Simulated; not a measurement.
# O_i (8-fold void) (−2) in a 54-atom cell of MgO (Fm-3m), part 2 of 2

Wanted: the geometry of O_i (8-fold void) at charge −2 in MgO (Fm-3m), and the states that it brings. We take a cell of 54 host atoms with 1 O put in.

Plane-wave PAW DFT, r2SCAN; relaxation and single points of a defect supercell at fixed charge in a uniform background.

So far: Starting point; Relaxing the atoms, r2SCAN.

**2. Relaxing the atoms, r2SCAN (continued)**

Level of this step: plane-wave PAW DFT, r2SCAN; relaxation of all atoms of a defect supercell at fixed charge in a uniform background; PAW set soft_1.

The steps of the relaxation:

| step | energy less that of the first step (eV) | largest force component (eV/Å) |
| --- | --- | --- |
| 1 | 0.0000 | 6.1053 |
| 2 | -5.1090 | 3.0194 |
| 3 | -6.8422 | 1.8612 |
| 4 | -7.3084 | 0.7932 |
| 5 | -7.5058 | 0.3761 |
| 6 | -7.5220 | 0.5337 |
| 7 | -7.5695 | 0.0540 |
| 8 | -7.5703 | 0.0464 |
| 9 | -7.5705 | 0.0232 |
| 10 | -7.5635 | 0.1449 |
| 11 | -7.5707 | 0.0160 |

Relaxation step 10 was tried and not accepted.

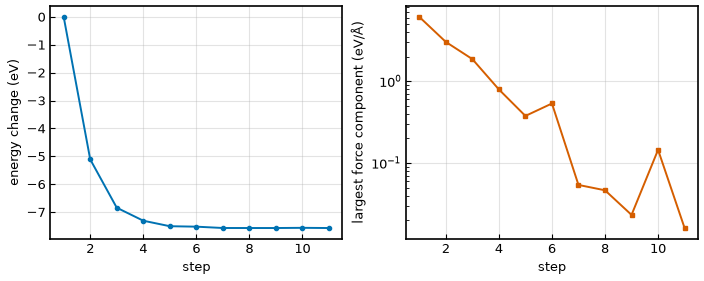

Energy and largest force along the relaxation.

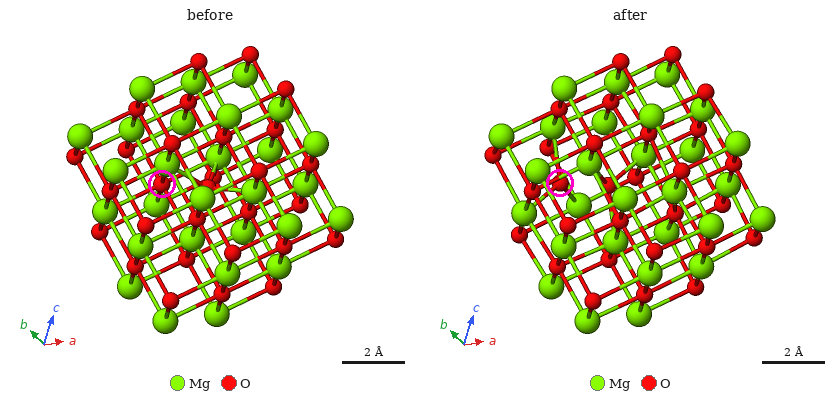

Before and after: the atoms that start within 5 Å of the centre. O12, which moves most, is ringed if it is among them.

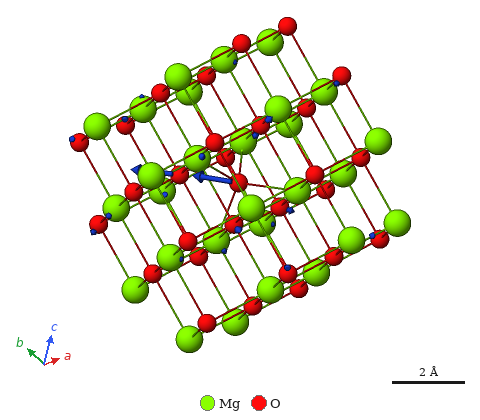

Displacements in the relaxation from the typed sites near the centre, exaggerated, the mean shift taken out; the longest in the cell stands for 0.90 Å.

The atoms that moved most (Å, from the sites as typed, ahead of the random displacement, the mean shift of all atoms taken out):

| atom | dx | dy | dz | length |
| --- | --- | --- | --- | --- |
| O12 | 0.502 | -0.538 | 0.511 | 0.896 |
| O55 | 0.508 | -0.472 | 0.501 | 0.856 |
| O2 | 0.012 | 0.120 | -0.118 | 0.169 |
| O24 | -0.116 | 0.120 | 0.013 | 0.168 |
| O6 | -0.113 | -0.019 | -0.114 | 0.162 |
| Mg25 | -0.006 | 0.142 | -0.004 | 0.142 |
| O16 | -0.049 | -0.081 | 0.078 | 0.123 |
| O54 | 0.077 | -0.080 | -0.051 | 0.122 |

The largest force component ends at 0.0160 eV/Å, within the tolerance of 0.02 eV/Å. The energy fell by 7.57 eV, counted from the randomly displaced start.

Neighbours of O55 at the end:

| atom | distance (Å) |
| --- | --- |
| Mg25 | 1.834 |
| Mg7 | 1.843 |
| Mg29 | 1.846 |
| O12 | 1.863 |
| O2 | 2.409 |
| O24 | 2.415 |
| O6 | 2.436 |
| Mg19 | 2.626 |

**3. Single point**

Defect states can disperse in a cell of this size, so the energy is taken again at a 2×2×2 shifted mesh, on the relaxed structure. This run also reports how far each state near the gap is spread, and the spin density at the nuclei.

The sampling is now a 2×2×2 shifted mesh.

qm2_M2.point/input.yaml reads:

```yaml
crystal:
  checkpoint: "../qm2_M2.relax.run"
  host: checkpoint
total_charge: -2
basis:
  ecutwfc: 500
  xc_grid: 2
hamiltonian:
  xc: r2scan
  pseudopotentials: { kind: paw, paw: { folder: soft_1 } }
kpoints:
  mp_grid: { grid: [2, 2, 2], shift: [0.5, 0.5, 0.5] }
magnetization:
  spin_polarized: true
  initial_magnetization: 2
  spin_locking: { lock_magnetization: hard }
scf:
  occupations: { method: fermi_dirac, width: 0.01 }
  max_iter: 80
output:
  forces: true
  eigenvalues: true
  charged_corrections:
    epsilon: 3.24
    static_epsilon: 10.37
    defect_position: [0.25, 0.25, 0.916667]
  eigenstates: { localisation: true }
  populations: true
  efg: {}
  band_densities: [{ bands: [v1, v1] }, { bands: [c1, c1] }]
  write_density: true
  write_potential: true
  volumetric_format: npy
  elf: true
checkpoint:
  read: "../qm2_M2.relax.run"
  write: "../qm2_M2.point.run"
  compress: false
  write_wavefunctions: false
  write_every: 100000
```

Run with:

```sh
$ dft run input.yaml --threads 4 --pin off --max-ram 15073MiB --backend cpu --events-out ev --progress --plain --runs-dir out
```

Numbers of over 12 decimals in the logs are rounded to 6 here.

Output:

```text
[...]
crystal.checkpoint: the structure is that of <dir>, a `relax` run, at its step 11: its result, under r2scan at a charge of -2 e; 55 atoms read, 0 with a starting moment; crystal.structure_sha256 for this input is
[...]
Crystal: 55 atoms, lattice volume = 502.776 Å³
Basis set: ecut = 500 eV, 12675 PW (Γ), exchange–correlation on 144×144×144 points (8 copies of the dense FFT grid, shifted against one another)
Bands: 276, of which v1, the nominal top of the filled ones, is band 220 counted from 1 (219 counted from 0)
Symmetry: 1 space group operations
[...]
k-points: 4 of 8 (time reversal used)
[...]
Stability of the state it starts from, as read at its close in the collinear treatment: not read, because the mixer in use, unlike msr1, does not test its closes by its own steps (another_mixer); its run was given moments
Starting moments: Σ|m| = 2 μB on 55 of 55 sites; this step starts from the density that it was given
[...]
SCF iter   8: F=-67991.101475 eV  HF=-67991.101475 eV  |F-HF|=6.43e-9  |Δ(HF+E_count)|=   2.67e-7  Δρ=2.68e-6 (↑2.54e-6 ↓2.68e-6)  dr2=9.62e-8  dr2_τ=1.41e-9  dr2_m=1.22e-9  M=2.000 μB ∫|m|=2.098 μB  ethr=2.27e-11  ⟨swp⟩=8.5  Hψ=13788  notcnv=0
SCF 1 converged in 8 iterations: F = -67991.101475 eV  dr2 = 9.62e-8
[...]
this state was not tested for a lower state beside it, because the mixer in use, unlike msr1, does not test its closes by its own steps (another_mixer; see scf.mixing.algorithm and scf.lower_state_search)
SCF converged after 8 iterations
Magnetization: 2.0000 μB (221.0000 up, 219.0000 down)
Absolute magnetization: 2.0979 μB (∫|ρ↑−ρ↓|, with the PAW one-centre terms)
[...]
Per-site moments (μB) at R_I (Å): [(0.00372719, 0.826321), (0.023462, 0.824814), (0.00395483, 0.824814), [... 52 left out ...]
Free energy (F): -67991.101475 eV
[...]
Internal energy: -67991.101475 eV  (E = F + TS)
E sigma→0 (E₀):  -67991.101475 eV
Fermi energy:    13.873764 (↑ 15.140719, ↓ 11.132683) eV
[...]
--- Forces (eV/Å), atoms counted from 1 ---
  atom   1  Mg     0.02477348     0.00074082    -0.02437453
  atom   2  O      0.01758322     0.00215275    -0.00183985
  [... 3 atoms left out ...]
  atom   6  O      0.02385208     0.02973779     0.02322920
  atom   7  Mg     0.03263566     0.01016764    -0.00369719
  [... 1 atom left out ...]
  atom   9  Mg     0.00330641    -0.02278814    -0.00227927
  [... 2 atoms left out ...]
  atom  12  O      0.01584473     0.09667961    -0.01128610
  [... 6 atoms left out ...]
  atom  19  Mg     0.00572335     0.02194980     0.00060977
  [... 4 atoms left out ...]
  atom  24  O      0.00867305    -0.00746037     0.00746170
  atom  25  Mg    -0.00778662     0.00156201    -0.01567036
  [... 3 atoms left out ...]
  atom  29  Mg     0.00141336     0.00216341     0.03264438
  [... 25 atoms left out ...]
  atom  55  O     -0.01466726    -0.09560180     0.00844325
  max |Σ_I F_I| component: 2.94e-2 eV/Å
--- PAW observables at the nuclei: V_zz in 10²¹ V/m², potentials from the cell's mean, atoms counted from 1 ---
  [... 2 lines on atoms farther from the defect left out ...]
  atom   2  O  V_zz =    -4.213023   η = 0.1921   by run symmetry: allowed
            electrostatic potential = -625.110310 V   contact ρ = 2153.882591 e/Å³   contact ρ_s (e/Å³): all electrons +0.663711, valence +0.675108
  [... 6 lines on atoms farther from the defect left out ...]
  atom   6  O  V_zz =    -3.912353   η = 0.1553   by run symmetry: allowed
[...]
atom   7  Mg V_zz =    -3.602271   η = 0.0474   by run symmetry: allowed
[...]
atom   9  Mg V_zz =    -0.365888   η = 0.2404   by run symmetry: allowed
[...]
atom  12  O  V_zz =   +10.431100   η = 0.0151   by run symmetry: allowed
[...]
atom  19  Mg V_zz =    +0.394577   η = 0.2732   by run symmetry: allowed
[...]
atom  24  O  V_zz =    -4.165910   η = 0.1894   by run symmetry: allowed
[...]
atom  25  Mg V_zz =    -3.758600   η = 0.0346   by run symmetry: allowed
[...]
atom  29  Mg V_zz =    -3.553620   η = 0.0493   by run symmetry: allowed
[...]
atom  55  O  V_zz =   +10.466567   η = 0.0151   by run symmetry: allowed
[...]
--- Charged-cell corrections in eV (Makov–Payne, q = -2.000 e, ε = 3.240 of the electrons, 10.370 with the ions) ---
[...]
E_corr1          = +3.228629  (monopole, q²α_M/2εL)
  F Makov-Payne    = n/a  (the rows are of the electrons' constant alone; dft place-levels tells what screens the charge)
[...]
--- Band table (eV; the first three rows and the last of 8) ---
[...]
[... further k-points left out ...]
--- Löwdin populations: 55 sites ---
  site symbol       q [e]    m [muB]
     0     Mg      8.4549     0.0170
     1      O      7.4392     0.0257
  [... 3 atoms left out ...]
     5      O      7.4410     0.0229
     6     Mg      8.4447     0.0135
  [... 1 atom left out ...]
     8     Mg      8.4627     0.0230
  [... 2 atoms left out ...]
    11      O      7.1713     0.4826
  [... 6 atoms left out ...]
    18     Mg      8.4540     0.0143
  [... 4 atoms left out ...]
    23      O      7.4397     0.0250
    24     Mg      8.4447     0.0136
  [... 3 atoms left out ...]
    28     Mg      8.4448     0.0135
  [... 25 atoms left out ...]
    54      O      7.1713     0.4826
  spilling = 0.008734 (of n_electrons = 440.000000)
--- Band densities, each state counted as filled ---
  window                                       electrons  max residual (eV)  cut levels
  bands: [v1, v1]                    1.000000 + 1.000000             4.4e-5           0
  bands: [c1, c1]                    1.000000 + 1.000000             2.7e-5           0
```

It took 2.6 min on 4 threads of Arm Neoverse V1, shared host; peak memory 3.9 GiB.

Reading the cycles: dr2 is the Hartree energy of the density residual (eV), the measure of convergence; HF is the Harris–Foulkes estimate of the energy, which meets the free energy F at convergence.

Under r2SCAN at a 2×2×2 shifted mesh the largest force component on this structure is 0.10 eV/Å.

States next to the filling edge at the first k-point, on the run's own zero (eigenstates.tsv). The participation number counts the atoms that a state is spread over, of 55; bands count from 0.

| spin | band | energy (eV) | occupation | participation | largest share on | share |
| --- | --- | --- | --- | --- | --- | --- |
| down | 213 | 7.655 | 1.00 | 18.9 | O6 | 0.11 |
| down | 214 | 7.948 | 1.00 | 10.5 | O12 | 0.18 |
| down | 215 | 8.169 | 1.00 | 9.1 | O12 | 0.19 |
| down | 216 | 8.451 | 1.00 | 7.8 | O16 | 0.16 |
| down | 217 | 8.791 | 1.00 | 4.1 | O55 | 0.35 |
| down | 218 | 8.954 | 1.00 | 4.8 | O55 | 0.29 |
| down | 219 | 13.039 | 0.00 | 3.0 | O12 | 0.40 |
| down | 220 | 13.997 | 0.00 | 52.9 | O26 | 0.02 |
| down | 221 | 15.884 | 0.00 | 52.2 | O26 | 0.03 |
| down | 222 | 16.530 | 0.00 | 46.7 | O28 | 0.04 |
| down | 223 | 16.556 | 0.00 | 45.7 | O20 | 0.05 |
| up | 215 | 7.940 | 1.00 | 12.5 | O12 | 0.12 |
| up | 216 | 8.302 | 1.00 | 7.7 | O16 | 0.17 |
| up | 217 | 8.461 | 1.00 | 4.4 | O55 | 0.33 |
| up | 218 | 8.660 | 1.00 | 5.2 | O55 | 0.26 |
| up | 219 | 10.747 | 1.00 | 3.2 | O12 | 0.39 |
| up | 220 | 13.890 | 1.00 | 52.7 | O26 | 0.02 |
| up | 221 | 15.787 | 0.00 | 52.1 | O26 | 0.03 |
| up | 222 | 16.427 | 0.00 | 46.4 | O28 | 0.04 |
| up | 223 | 16.447 | 0.00 | 45.8 | O20 | 0.05 |
| up | 224 | 16.520 | 0.00 | 49.7 | O48 | 0.03 |
| up | 225 | 16.613 | 0.00 | 48.2 | O28 | 0.04 |

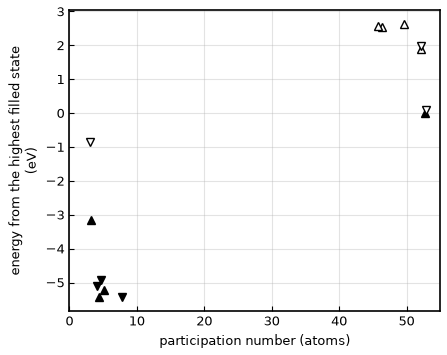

States next to the filling edge at the first k-point: energy against spread. Filled marks are occupied, open marks empty; triangles up and down are the spins.

Under r2SCAN at the first k-point of a 2×2×2 shifted mesh, the highest filled state is spin up, spread over 53 of 55 atoms, and the lowest empty one, 0.85 eV below it, is spin down, spread over 3 of 55 atoms.

Löwdin populations of the atoms near the centre, and their excess over far atoms of the same element, which can also hold differences between inequivalent host sites (the log counts sites from 0):

| atom | distance from the centre (Å) | electrons | excess |
| --- | --- | --- | --- |
| O55 | 0.86 | 7.171 | -0.270 |
| Mg19 | 1.77 | 8.454 | -0.008 |
| Mg7 | 1.87 | 8.445 | -0.017 |
| Mg29 | 1.88 | 8.445 | -0.017 |
| Mg25 | 1.91 | 8.445 | -0.017 |
| O6 | 1.96 | 7.441 | 0.000 |
| O2 | 1.96 | 7.439 | -0.002 |
| O24 | 1.97 | 7.440 | -0.001 |

The largest moments in the atoms' spheres: O12 0.42, O55 0.42, O2 0.02, O16 0.02, O24 0.02, O54 0.02 μB.

Isotropic hyperfine couplings from the contact spin densities (Fermi contact term with core polarisation, no dipolar part), the largest:

| atom | isotope | distance from the centre (Å) | contact spin density (e/Å³) | A (MHz) |
| --- | --- | --- | --- | --- |
| O12 | 17O | 2.72 | 1.71 | -76.7 |
| O55 | 17O | 0.86 | 1.70 | -76.4 |
| O26 | 17O | 5.45 | 1.24 | -55.8 |
| O46 | 17O | 5.45 | 1.24 | -55.8 |
| O52 | 17O | 5.46 | 1.07 | -48.2 |
| O20 | 17O | 3.53 | 1.07 | -48.2 |
| O34 | 17O | 5.46 | 1.07 | -48.0 |
| O38 | 17O | 3.51 | 1.07 | -48.0 |
| O50 | 17O | 5.45 | 1.07 | -48.0 |
| O22 | 17O | 3.52 | 1.07 | -48.0 |

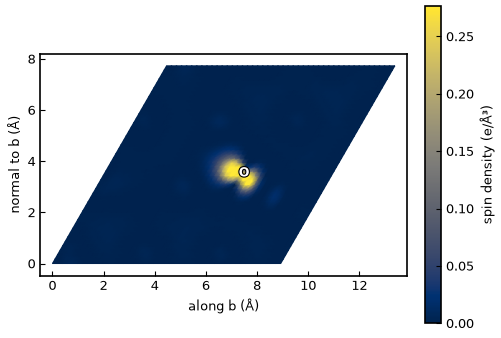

Spin density in the bc plane at fractional x = 0.250, through the centre, with atoms of O within 0.45 Å of it.

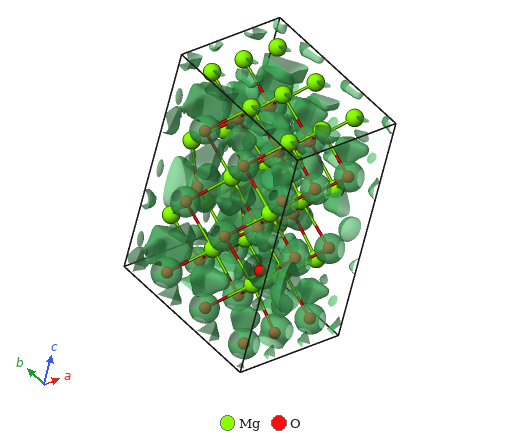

Surface of spin density = 0.0033 e/Å³, which holds about 70 % of the integral of its size. Bonds to atoms that aren't drawn are left out.

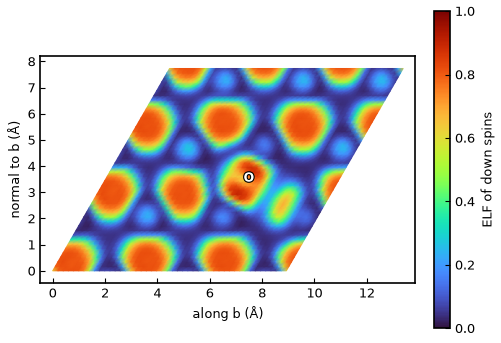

ELF of down spins in the bc plane at fractional x = 0.250, through the centre, with atoms of O within 0.45 Å of it. It is the smooth field of the valence electrons, not physical close to the nuclei.

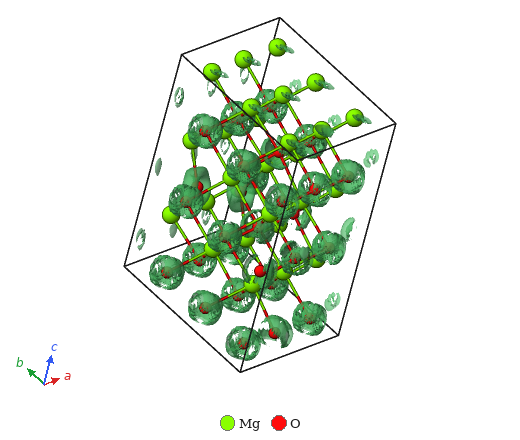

Surface of ELF of down spins = 0.82. Bonds to atoms that aren't drawn are left out.

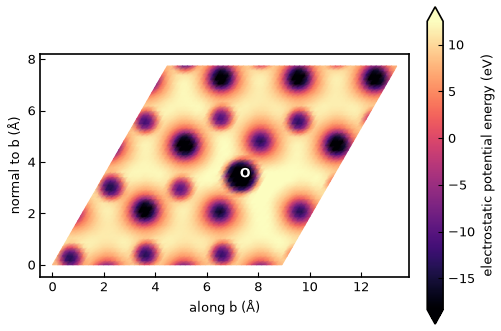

Electrostatic potential energy in the bc plane at fractional x = 0.250, through the centre, with atoms of O within 0.45 Å of it. With pseudopotentials it is smooth inside the atoms' cores, unlike the true potential.

From the caveats of place-levels on the r2SCAN run of this state at a 2×2×2 shifted mesh, each cut to its opening words:

- charge −2 (2 μB): it parts from the run at its places by a charge that spreads by about 2.1 Å along one vector (1.3 Å or more is wide), by its potential at epsilon 3.24, taken [...]
- charge −2 (2 μB): its alignment with the host at atomic sites is doubtful: a part of the defect, O at [0.1257, 0.6230, 0.7896], stands 2.72 Å off the defect's place or the [...]
- charge −2 (2 μB): its alignment with the host at atomic sites is doubtful: the mean over the far sites moves by +0.1949 eV from their farther parts to their nearer, more than [...]
- charge −2 (2 μB): its displacements don't fall off away from the defect: farther atoms stand 0.038 Å off the host's places
- charge −2 (2 μB): its moments are held at its close (magnetization.spin_locking), by a field of 0.938 eV a Bohr magneton, and its energy and levels are of the state that this [...]
- charge −2 (2 μB): flagged: stability check not made

**4. Results**

* charge: −2
* total moment: 2.00 μB, locked in the input
* energy over the lowest state of this charge, uncorrected: 3.12 eV
* energy gained in the first finished relaxation of this state as set up: 7.57 eV, from the start as set up
* largest displacement from the places given at the start: 0.90 Å
* neighbours of O55: Mg 1.83, Mg 1.84, Mg 1.85, O 1.86, O 2.41, O 2.42, O 2.44 Å
* correction by place-levels, image charge and alignment (r2SCAN): 0.55 eV
* highest filled state at the first k-point: spin up, spread over 53 of 55 atoms
* lowest empty state at the first k-point: 0.85 eV below it, spin down, spread over 3 of 55 atoms
* largest moment in an atom's sphere: 0.42 μB on O12; 1 other comes within a tenth of that
* largest contact hyperfine coupling: -77 MHz (17O, O12)

What this shows: At charge −2 the cell relaxes by 7.57 eV from its start (a figure that depends in part on that start) in its first finished relaxation; after the last one (r2SCAN) atoms stand up to 0.90 Å from the places given at the start; at the first k-point the highest filled state is spread over 53 of 55 atoms and the lowest empty one lies 0.85 eV below it. place-levels (r2SCAN) holds charge −2 at 0 μB (lowest) and 2 μB (2.74 eV over the lowest), and puts (−1/−2) at 4.62 eV above the valence top, with a gap of 5.68 eV. Another run of this charge, with another spin or start, lies 3.12 eV lower under r2SCAN at a 2×2×2 shifted mesh, so this is not the ground state. The energy fell by 7.571 eV from the randomly displaced start; against the sites as typed, O12 ends farthest off, by 0.90 Å, once the mean shift is taken out. O55 ends 0.86 Å from where it was put, so the defect's name tells the start alone. Keep in mind: the images are only 8.9 Å apart; r2SCAN makes the gap too small and tends to spread out bound carriers.

[Logs are printed without paths, hosts, clocks, repeated set-up lines and the standing remarks that a program may print on its own settings, such as how far it seeks lower states.]

[Hosts, paths, dates, database ids (printed as entryN), source tags and the programs' standing remarks are cut or masked in the printed files.]

[A defect's name tells the site on which it was built; relaxed atoms can leave that site.]

[For some hosts the program warned that the k-mesh of the response run may be too coarse for force constants and the static dielectric constant; such warnings are not shown here.]
